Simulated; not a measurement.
**Single-point calculation of SiCl4**

- system: SiCl4
- method: RHF-CCSD(T), frozen core/def2-TZVPP

The geometry comes from this level: PBE0-D4/def2-TZVP.

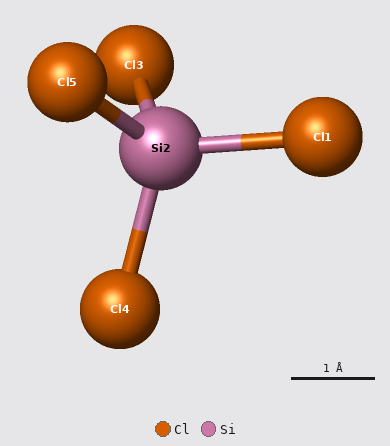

The structure as given in the input (ball-and-stick view, seen at a tilt; atoms are numbered from 1 in the order of the input). Bond lengths as drawn: Cl–Si 2.02 Å.

### Input file
```yaml
crystal:
  periodic: [false, false, false]
  atoms:
    - {symbol: Cl, position_ang: [-0.084560, 0.022107, -0.568697]}
    - {symbol: Si, position_ang: [-0.406136, 0.054201, -2.564184]}
    - {symbol: Cl, position_ang: [-0.202862, -1.813794, -3.309613]}
    - {symbol: Cl, position_ang: [-2.275737, 0.727779, -2.934690]}
    - {symbol: Cl, position_ang: [0.938612, 1.280716, -3.443793]}
basis:
  gaussian: {orbitals: def2-TZVPP}
correlation: {method: ccsd_t}
```

Run on 4 CPU threads, shared host.

Run as:
```bash
dft run in.yaml --threads 4 --pin off --events-out ev --progress --plain --max-ram 66560MiB --backend cuda --devices 0, --max-vram 37GiB
```

### Log
```
Functional definition: HF
  name "HF"
  cite "Fock, Z. Phys. 61, 126 (1930) doi:10.1007/BF01340294"
  parent pbe
  exchange = exact_x
  correlation = 0
1261 factors; integrals over basis functions are off by at most 6.7e-4 eV
mean field evaluation 1: about -57882.3285 eV, gradient 2.3e1 eV
mean field evaluation 2: about -57882.6718 eV, gradient 2.4e1 eV
mean field evaluation 4: about -57884.3069 eV, gradient 2.1e0 eV
mean field evaluation 8: about -57884.3475 eV, gradient 1.3e-1 eV
mean field evaluation 16: about -57883.2901 eV, gradient 1.6e1 eV
mean field -57884.34762365 eV, -2127.2105397490 hartree, gradient 3.3e-6 eV, S^2 0.000000; 0 other end points of the search recorded, 0 dependent functions left out
25 core orbitals not correlated: weight in the atoms' cores, before any rotation towards them, 1.000 or more for the frozen orbitals, at most 0.000 for the correlated occupied ones
reference -57884.34762365 eV, -2127.2105397490 hartree; 16, 16 occupied and 169, 169 virtual orbitals, 1261 factors
second order -23.51514659 eV of doubles, -0.00000000 eV of singles
cycle   1  -24.55038593 eV  change    -1.0e0 eV  update   9.2e-2
cycle   2  -25.03641438 eV  change   -4.9e-1 eV  update   2.5e-2
cycle   3  -25.12947410 eV  change   -9.3e-2 eV  update   1.1e-2
cycle   4  -25.11980905 eV  change    9.7e-3 eV  update   2.3e-3
cycle   5  -25.11902712 eV  change    7.8e-4 eV  update   7.7e-4
cycle   6  -25.11880299 eV  change    2.2e-4 eV  update   2.0e-4
cycle   7  -25.11871843 eV  change    8.5e-5 eV  update   7.0e-5
cycle   8  -25.11874162 eV  change   -2.3e-5 eV  update   1.7e-5
perturbative correction -1.13023762 eV, -0.0415354664 hartree
Total energy: -57910.59660289 eV, -2128.1751719439 hartree
```

### Results in brief

- outcome: converged
- total energy: −57910.5966 eV
- mean-field energy: −57884.3476 eV
- CCSD correlation: −25.1187 eV
- (T) correction: −1.1302 eV
- T1 diagnostic: 0.009
- SCF solution under orbital rotations: stable
- wall time: 2.5 s (CPU time 3.2 s)
- peak memory: 0.84 GiB

Hardware used: one NVIDIA H100 GPU, with 4 threads of AMD EPYC 7R13. The machine and GPU were shared with other jobs. The program was a development build.
